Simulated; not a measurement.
# Simulated XPS, UPS and emission spectra of MoSi2, part 3 of 3

Wanted: projected DOS of MoSi2, weighted into photoemission and X-ray emission spectra, at several levels of theory.

DFT, PBE, plane-wave PAW, default files, scalar-relativistic (the session's first sound run).

So far, pressure (GPa): step 2 (the base run, PBE) 2.24; step 3 (with spin–orbit coupling, PBE spin-orbit) 2.24; step 4 (with PBEsol) -2.74.

The database entry behind the starting cell is an old determination (1927), so it need not match the best structure at ambient conditions.

## Step 5: With r²SCAN

This step: DFT, r2SCAN, plane-wave PAW, default files, scalar-relativistic.

The run is repeated with r²SCAN on the same cell, to see how much the levels hang on the functional.

Input file input.yaml:

```yaml
crystal:
  lattice:
    - [-1.6, 1.6, 3.9305]
    - [1.6, -1.6, 3.9305]
    - [1.6, 1.6, -3.9305]
  atoms:
    - { symbol: Mo, position: [0.0, 0.0, 0.0] }
    - { symbol: Si, position: [0.667, 0.667, 0.0] }
    - { symbol: Si, position: [0.333, 0.333, 0.0] }
kpoints:
  mp_grid: { grid: [16, 16, 16] }
  band_path:
    path:
      - [[0.0, 0.0, 0.0], [0.0, 0.0, 0.5], [0.25, 0.25, 0.25], [0.0, 0.5, 0.0], [0.0, 0.0, 0.0], [0.5, 0.5, -0.5], [0.291427, 0.708573, -0.291427]]
      - [[-0.291427, 0.291427, 0.291427], [0.0, 0.0, 0.0]]
      - [[0.0, 0.0, 0.5], [-0.082854, 0.082854, 0.5]]
      - [[0.5, 0.5, -0.082854], [0.5, 0.5, -0.5]]
    npoints: 10
scf:
  occupations: { method: fermi_dirac, width: 0.05 }
  n_extra_bands: 10
hamiltonian:
  xc: r2scan
  pseudopotentials: { kind: paw }
output:
  forces: true
  stress: true
  dos:
    projected: true
    de: 0.05
    e_range: [-36, 12]
    nscf_kmesh: { grid: [28, 28, 28] }
  fatbands: true
```

Launch:

```console
dft run input.yaml --threads 2 --pin off --max-ram 4096MiB --backend cpu --events-out ev --progress --plain --runs-dir out
```

Numbers of over 12 decimals in the logs are rounded to 6 here.

The log of the run:

```text
[...]
Crystal: 3 atoms, lattice volume = 40.248 Å³
Basis set: ecut = 500 eV, 1039 PW (Γ), FFT grids on a1+a3, a2+a3, a3, exchange–correlation on 96×96×144 points (64 copies of the dense FFT grid, shifted against one another)
Bands: 21, of which v1, the nominal top of the filled ones, is band 11 counted from 1 (10 counted from 0)
Symmetry: 16 space group operations
[...]
k-points: 349 of 4096
[...]
SCF iter   1: F=—  HF=-6247.101251 eV  |F-HF|=—  |Δ(HF+E_count)|=         —  Δρ=7.87e-3  dr2=1.88e-2  dr2_τ=3.45e-2  ethr=1.77e-3  ⟨swp⟩=5.7  Hψ=39733  notcnv=0  defer=106
[...]
SCF iter   7: F=-6247.136206 eV  HF=-6247.136206 eV  |F-HF|=3.53e-8  |Δ(HF+E_count)|=   2.76e-7  Δρ=7.88e-6  dr2=1.78e-8  dr2_τ=1.14e-9  ethr=4.55e-10  ⟨swp⟩=8.3  Hψ=33781  notcnv=0
SCF 1 converged in 7 iterations: F = -6247.136206 eV  dr2 = 1.78e-8
[...]
SCF converged after 7 iterations
Free energy (F): -6247.136206 eV
[...]
Internal energy: -6247.134118 eV  (E = F + TS)
E sigma→0 (E₀):  -6247.135162 eV
Entropy (-TS):   -0.002087 eV (-0.696 meV/atom)
Fermi energy:    15.983787 eV
[...]
--- Forces (eV/Å), atoms counted from 1 ---
  atom   1  Mo     0.00000000     0.00000000     0.00000000
  atom   2  Si    -0.00000000     0.00000000    -0.36028484
  atom   3  Si     0.00000000     0.00000000     0.36028484
  max |Σ_I F_I| component: 2.78e-17 eV/Å
--- Stress (GPa, compression-positive) ---
       -0.507708       0.000000       0.000000
        0.000000      -0.507708       0.000000
        0.000000       0.000000      -3.234183
  P = ⅓ Tr σ = -1.4165 GPa (-14.165 kbar)
--- Band table (eV; the first three rows and the last of 349) ---
  k-point 0: bands = [... 7 lower, 12.9081, 13.1455, 13.1455, 16.3850, 19.2786, 19.3609, 19.7979, 19.7979, ... 6 higher]
  k-point 1: bands = [... 7 lower, 12.8137, 12.9389, 13.6451, 15.9141, 18.9522, 19.5245, 19.6294, 19.8594, ... 6 higher]
  k-point 2: bands = [... 7 lower, 12.0484, 13.0373, 14.2209, 14.8394, 18.4936, 19.5666, 19.8194, 19.9928, ... 6 higher]
  k-point 348: bands = [... 7 lower, 13.6095, 15.3552, 15.3552, 15.3787, 15.3787, 16.5275, 20.9403, 21.7641, ... 6 higher]
```

It took 54 s on 2 threads of Arm Neoverse V2, shared host; peak memory 1.1 GiB; 1.8 min of CPU time.

This step gave:

| Quantity | Value |
| --- | --- |
| free energy | -6247.1362 eV |
| energy at zero smearing | -6247.1352 eV |
| smearing term TS | 0.002087 eV |
| Fermi energy | 15.98 eV |
| pressure | -1.417 GPa |
| share of occupied states in no projected shell | 0.0148 of the occupied states in the window |
| DOS at the Fermi level | 0.2237 states/eV/cell |

Electronic bands along the path, in eV, zero at the Fermi level; # counts the bands kept:

```csv
point,#4,#5,#6,#7,#8,#9,#10,#11
Γ,-3.08,-2.84,-2.84,0.40,3.29,3.37,3.81,3.81
X,-5.46,-4.77,-3.28,-1.32,2.58,2.96,3.23,3.43
P,-6.53,-2.98,-2.25,-2.25,0.38,2.58,4.18,4.18
N,-4.81,-2.72,-2.69,-0.58,2.50,3.17,4.37,4.49
Γ,-3.08,-2.84,-2.84,0.40,3.29,3.37,3.81,3.81
M,-2.38,-0.63,-0.63,-0.61,-0.61,0.54,4.95,5.77
S,-2.88,-2.59,-2.50,-0.48,1.67,3.25,3.70,4.83
jump to S0,-2.88,-2.59,-2.50,-0.48,1.67,3.25,3.70,4.83
Γ,-3.08,-2.84,-2.84,0.40,3.29,3.37,3.81,3.81
jump to X,-5.46,-4.77,-3.28,-1.32,2.58,2.96,3.23,3.43
R,-4.79,-4.06,-3.14,-1.89,2.00,2.10,2.81,4.97
jump to G,-4.79,-4.06,-3.14,-1.89,2.00,2.10,2.81,4.97
M,-2.38,-0.63,-0.63,-0.61,-0.61,0.54,4.95,5.77
```

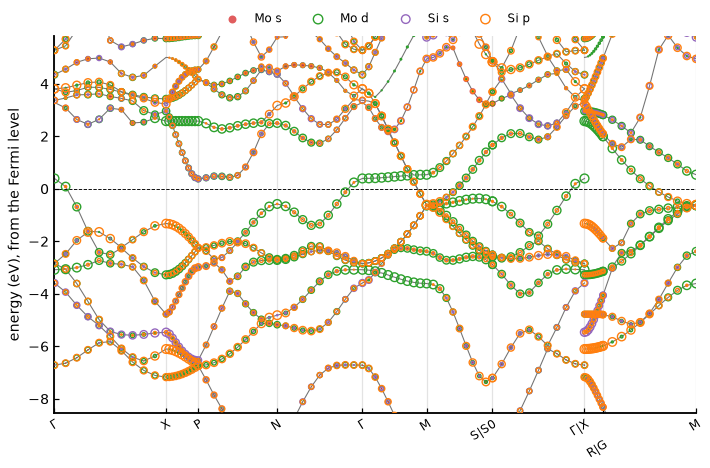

Electronic bands along the path; dots are coloured as in the legend, and their area grows with the weight.

The DOS has structure finer than the step of the table below, so its rows give means over 5 eV, whole bins alone (the curve runs from -36.0 to 10.0 eV). Peaks (eV: height): total -6.5: 1.39, -2.3: 4.64, 2.4: 2.78, 3.7: 2.22; Mo 4d -2.7: 2.66, 2.4: 1.65; Si 3p -6.5: 0.908, -2.3: 1.75, 7.2: 0.728; Si 3s -9.5: 0.535, -9.0: 0.463, 2.6: 0.456, 3.6: 0.293; Mo 5s -4.0: 0.0826, 3.5: 0.238, 4.3: 0.211, 9.0: 0.169.

* holds the states left over by the projection beside any projected weight of its own. The DOS by E, zero at the Fermi level; means over each step; values in states/eV/cell:

```csv
E (eV),total,Mo 4d,Si 3p,Si 3s,Mo 5s,Mo 5p*,Mo 4p
-20,0,0,0,0,0,0,0
-15,0.0776,0.00119,0.0137,0.0389,0.0230,8.0e-4,0
-10,0.639,0.110,0.205,0.280,0.0317,0.0120,0
-5,1.31,0.555,0.573,0.113,0.0353,0.0303,0
0,1.37,0.811,0.396,0.0995,0.00995,0.0541,0
5,1.67,0.416,0.620,0.197,0.113,0.328,0
```

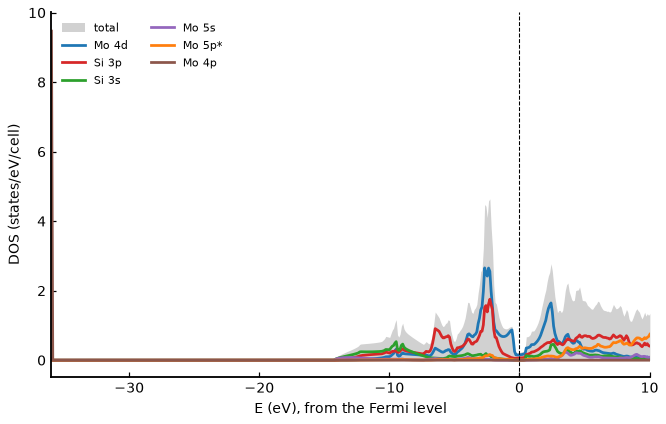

DOS against E.

Maxima picked by a test of local sharpness, so broad peaks and shoulders can be missing; peaks within 0.45 eV of a curve's cut are left out. Valence peaks, by row:

```csv
photon energy (eV),binding energy (eV),height (% of the maximum within 13 eV),main shell,its share (%)
21.2,2.45,100,Mo 4d,97.28
100,9.3,41.42,Si 3s,60.95
100,6.2,46.96,Si 3p,84.86
100,2.4,100,Si 3p,80.02
1487,9.4,20.67,Si 3s,58.1
1487,5.5,17.63,Mo 4d,65.1
1487,2.45,100,Mo 4d,88.77
9252,9.5,70.61,Si 3s,82.66
9252,6.45,30.48,Si 3s,43.44
9252,2.5,100,Mo 4d,64.79
```

Spectra as before, but with a recipe of its own (widths, and in some runs the light), which changes peak heights and what is resolved: Gaussian 0.45 eV, Lorentzian 0.1 eV plus 0.05 times the binding energy, linear light, analyser at 30°, Fermi edge at 300 K; some photon energies differ too.

Side by side:

```csv
quantity,this run,base run,difference
DOS at the Fermi level (states/eV/cell),0.2237,0.2584,-0.0347
```

## Step 6: Other settings: hamiltonian.hubbard

This step: DFT, PBE, plane-wave PAW, default files, scalar-relativistic; changed: hamiltonian.hubbard = {"sites": [{"species": "Mo", "l": "d", "u_eff": 8.0}], "double_counting": "amf"}.

Some settings are changed to see whether the read-outs move.

input.yaml, the sections that differ from step 5:

```yaml
kpoints:
  mp_grid: { grid: [16, 16, 16] }
hamiltonian:
  xc: pbe
  pseudopotentials: { kind: paw }
  hubbard: { sites: [{ species: Mo, l: d, u_eff: 8.0 }], double_counting: amf }
output:
  forces: true
  stress: true
  dos:
    projected: true
    de: 0.05
    e_range: [-36, 12]
    nscf_kmesh: { grid: [28, 28, 28] }
# crystal, scf: as in step 5
```

The log of the run:

```text
[...]
Mo: projections on atomic orbitals take those of the free atom [Ar 3d10] 4s2 4p6 4d5 5s1, of charge +0.00 (hamiltonian.pseudopotentials.projection_atoms); the dataset's partial waves leave at most 6.0e-6 of an orbital's norm unspanned inside its sphere
Si: projections on atomic orbitals take those of the free atom [Ne] 3s2 3p2, of charge +0.00 (hamiltonian.pseudopotentials.projection_atoms); the dataset's partial waves leave at most 6.1e-8 of an orbital's norm unspanned inside its sphere
[...]
Crystal: 3 atoms, lattice volume = 40.248 Å³
Basis set: ecut = 420 eV, 769 PW (Γ), FFT grids on a1+a3, a2+a3, a3, exchange–correlation on 48×48×64 points (8 copies of the dense FFT grid, shifted against one another)
Bands: 21, of which v1, the nominal top of the filled ones, is band 11 counted from 1 (10 counted from 0)
Symmetry: 16 space group operations
[...]
k-points: 349 of 4096
[...]
SCF iter   1: F=—  HF=-6230.342407 eV  |F-HF|=—  |Δ(HF+E_count)|=         —  Δρ=9.30e-2  dr2=5.38e0  ethr=3.10e-3  ⟨swp⟩=5.2  Hψ=37770  notcnv=0  defer=1
[...]
SCF iter   9: F=-6229.466077 eV  HF=-6229.466077 eV  |F-HF|=4.29e-9  |Δ(HF+E_count)|=   3.43e-7  Δρ=7.25e-6  dr2=1.74e-8  ethr=1.89e-10  ⟨swp⟩=4.2  Hψ=19637  notcnv=0
SCF 1 converged in 9 iterations: F = -6229.466077 eV  dr2 = 1.74e-8
[...]
SCF converged after 9 iterations
Free energy (F): -6229.466077 eV
[...]
Internal energy: -6229.465742 eV  (E = F + TS)
E sigma→0 (E₀):  -6229.465909 eV
Entropy (-TS):   -0.000335 eV (-0.112 meV/atom)
Fermi energy:    15.699385 eV
[...]
DFT+U double counting: amf (around mean field; hamiltonian.hubbard.double_counting)
--- Forces (eV/Å), atoms counted from 1 ---
  atom   1  Mo     0.00000000    -0.00000000    -0.00000000
  atom   2  Si    -0.00000000     0.00000000    -0.77220223
  atom   3  Si     0.00000000    -0.00000000     0.77220223
  max |Σ_I F_I| component: 2.22e-16 eV/Å
--- Stress (GPa, compression-positive) ---
        6.327037       0.000000      -0.000000
        0.000000       6.327037       0.000000
        0.000000       0.000000       2.062552
  P = ⅓ Tr σ = 4.9055 GPa (49.055 kbar)
--- Band table (eV; the first three rows and the last of 349) ---
  k-point 0: bands = [... 7 lower, 12.8883, 12.8883, 14.6628, 15.5640, 19.0520, 19.0730, 19.6285, 19.6285, ... 6 higher]
  k-point 1: bands = [... 7 lower, 12.5978, 13.5963, 14.6535, 15.1890, 18.5467, 19.2113, 19.5558, 19.7277, ... 6 higher]
  k-point 2: bands = [... 7 lower, 11.9136, 14.3130, 14.3220, 14.6379, 17.9473, 19.3371, 19.5402, 19.9730, ... 6 higher]
  k-point 348: bands = [... 7 lower, 14.4847, 14.7293, 14.7293, 15.4518, 15.4518, 15.6925, 20.5918, 21.2765, ... 6 higher]
Occupation matrices written to <dir>
```

Run time: 29 s. Hardware: 2 threads; peak memory 1.3 GiB.

Numbers from this step:

| Item | Value |
| --- | --- |
| free energy | -6229.4661 eV |
| energy at zero smearing | -6229.4659 eV |
| Fermi energy | 15.70 eV |
| pressure | 4.906 GPa |
| share of occupied states in no projected shell | 0.0108 of the occupied states in the window |
| DOS at the Fermi level | 0.0168 states/eV/cell |

Side by side:

```csv
quantity,this run,base run,difference
DOS at the Fermi level (states/eV/cell),0.0168,0.2584,-0.242
```

## Step 7: Other settings

This step: DFT, PBE, plane-wave PAW, default files, scalar-relativistic; changed: kpoints.mp_grid.grid = [5, 5, 5].

Other settings are tried.

Changes to input.yaml since step 6:

```diff
@@ -10,3 +10,3 @@
 kpoints:
-  mp_grid: { grid: [16, 16, 16] }
+  mp_grid: { grid: [5, 5, 5] }
 scf:
@@ -17,3 +17,2 @@
   pseudopotentials: { kind: paw }
-  hubbard: { sites: [{ species: Mo, l: d, u_eff: 8.0 }], double_counting: amf }
 output:
```

The log of the run:

```text
[...]
Crystal: 3 atoms, lattice volume = 40.248 Å³
Basis set: ecut = 420 eV, 769 PW (Γ), FFT grids on a1+a3, a2+a3, a3, exchange–correlation on 48×48×64 points (8 copies of the dense FFT grid, shifted against one another)
Bands: 21, of which v1, the nominal top of the filled ones, is band 11 counted from 1 (10 counted from 0)
Symmetry: 16 space group operations
[...]
k-points: 18 of 125
[...]
SCF iter   1: F=—  HF=-6229.110565 eV  |F-HF|=—  |Δ(HF+E_count)|=         —  Δρ=5.40e-3  dr2=9.09e-3  ethr=1.77e-3  ⟨swp⟩=5.2  Hψ=1973  notcnv=0  defer=3
[...]
SCF iter   6: F=-6229.108232 eV  HF=-6229.108232 eV  |F-HF|=9.46e-11  |Δ(HF+E_count)|=   6.71e-9  Δρ=1.13e-6  dr2=1.09e-10  ethr=2.31e-11  ⟨swp⟩=5.6  Hψ=1597  notcnv=0
SCF 1 converged in 6 iterations: F = -6229.108232 eV  dr2 = 1.09e-10
[...]
SCF converged after 6 iterations
Free energy (F): -6229.108232 eV
[...]
Internal energy: -6229.105055 eV  (E = F + TS)
E sigma→0 (E₀):  -6229.106644 eV
Entropy (-TS):   -0.003177 eV (-1.059 meV/atom)
Fermi energy:    16.183465 eV
[...]
--- Forces (eV/Å), atoms counted from 1 ---
  atom   1  Mo     0.00000000    -0.00000000     0.00000000
  atom   2  Si    -0.00000000     0.00000000    -0.23965042
  atom   3  Si     0.00000000     0.00000000     0.23965042
  max |Σ_I F_I| component: 4.86e-17 eV/Å
--- Stress (GPa, compression-positive) ---
        2.350758       0.000000      -0.000000
        0.000000       2.350758      -0.000000
       -0.000000      -0.000000       1.991321
  P = ⅓ Tr σ = 2.2309 GPa (22.309 kbar)
--- Band table (eV; the first three rows and the last of 18) ---
  k-point 0: bands = [... 7 lower, 12.9673, 13.3294, 13.3294, 16.3945, 19.0651, 19.0960, 19.6183, 19.6183, ... 6 higher]
  k-point 1: bands = [... 7 lower, 11.3119, 13.3543, 13.7042, 14.5203, 18.3851, 19.3938, 19.6491, 19.8304, ... 6 higher]
  k-point 2: bands = [... 7 lower, 10.6350, 12.7060, 13.2280, 14.5009, 18.3564, 18.7191, 19.1960, 19.3043, ... 6 higher]
  k-point 17: bands = [... 7 lower, 13.3911, 14.4729, 14.6310, 15.5592, 15.9831, 17.5375, 20.6140, 21.5438, ... 6 higher]
```

Wall time 17 s (2 threads); peak memory 0.82 GiB.

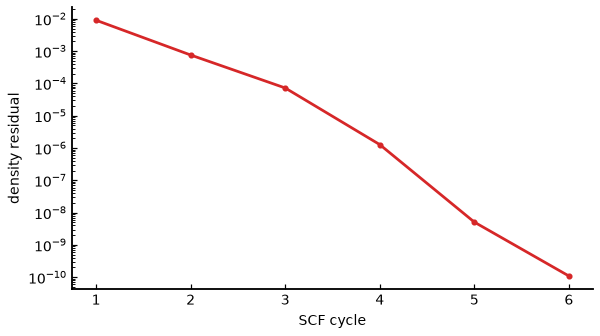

Residual by cycle in this run.

The run finished with changed settings (kpoints.mp_grid.grid = [5, 5, 5]); it serves as a test.

The two runs compared:

```csv
quantity,this run,sound run,difference
free energy (eV),-6229.1,-6229.1,0.00964
energy at zero smearing (eV),-6229.1,-6229.1,0.0101
smearing term TS (eV),0.0031772,0.0023147,8.6e-4
Fermi energy (eV),16.183,15.976,0.208
gap by band count (eV),-0.45678,-1.0392,0.582
pressure (GPa),2.2309,2.2361,-0.00515
DOS at the Fermi level (states/eV/cell),0.258,0.2584,-4.0e-4
```

The two runs differ clearly in the gap by band count: -0.457 eV against -1.04 eV.

## Step 8: Results

```
least gap on the mesh and the path                           : under 0.05 eV or none
strongest listed peak within 13 eV of the zero, at 1486.7 eV : 2.2 eV binding, mostly Mo 4d
strongest listed peak within 13 eV of the zero, at 21.2 eV   : 2.2 eV binding, mostly Mo 4d
Mo 4d centre of the filled part                              : -3.30 eV (5.7 states an atom)
PBE (30 s on 2 threads)                                      : no clear gap, highest Al Kα peak within 13 eV at 2.2 eV (Mo 4d)
spin–orbit (5.4 min on 2 threads)                            : no clear gap, highest Al Kα peak within 13 eV at 2.4 eV (Mo 4d)
PBEsol (25 s on 2 threads)                                   : no clear gap, highest Al Kα peak within 13 eV at 2.2 eV (Mo 4d)
r²SCAN (54 s on 2 threads)                                   : no clear gap, highest Al Kα peak within 13 eV at 2.5 eV (Mo 4d)
other settings (29 s on 2 threads)                           : no clear gap, highest Al Kα peak within 13 eV at 1.1 eV (Mo 4d)
```

**Reading.** MoSi2 is without a gap at the base level, and its valence spectrum changes with photon energy as the shells' cross sections do. At 21.2 eV the valence spectrum has its highest listed peaks within 10.8 eV at 0.7 eV (Mo 4d) and 2.2 eV (Mo 4d). At 1486.7 eV the valence spectrum has its highest listed peaks within 13 eV at 0.7 eV (Mo 4d), 2.2 eV (Mo 4d) and 3.6 eV (Mo 4d), and the deeper Mo 4p line at 34.9 eV is higher still (without the spin–orbit splitting that a measurement shows). The shell named is the one with most of the intensity, cross sections included, not always the one with most states there. At 21.2 eV the area is led by Mo 4d (95 %), at 5950 eV by Mo 4p (85 %), a shell that the model's window at 21.2 eV leaves out. Kohn–Sham levels aren't quasiparticle energies, so peak positions are approximate. Each run has its own recipe for the spectra (widths, photon energies, in some runs the light), so peak heights and places can differ between runs for that reason too.

[Logs are printed without paths, hosts, clocks, repeated set-up lines and the standing remarks that a program may print on its own settings, such as how far it seeks lower states.]

[Hosts, paths, dates, database ids (printed as entryN), source tags and the programs' standing remarks are cut or masked in the printed files.]

[Maps of the electrostatic potential energy from the program leave out the sawtooth potential of an applied field or a dipole correction, so their vacuum need not be flat; work functions include it.]

[Peak lists hold at most the 14 tallest peaks of each spectrum; further lines can be left out.]
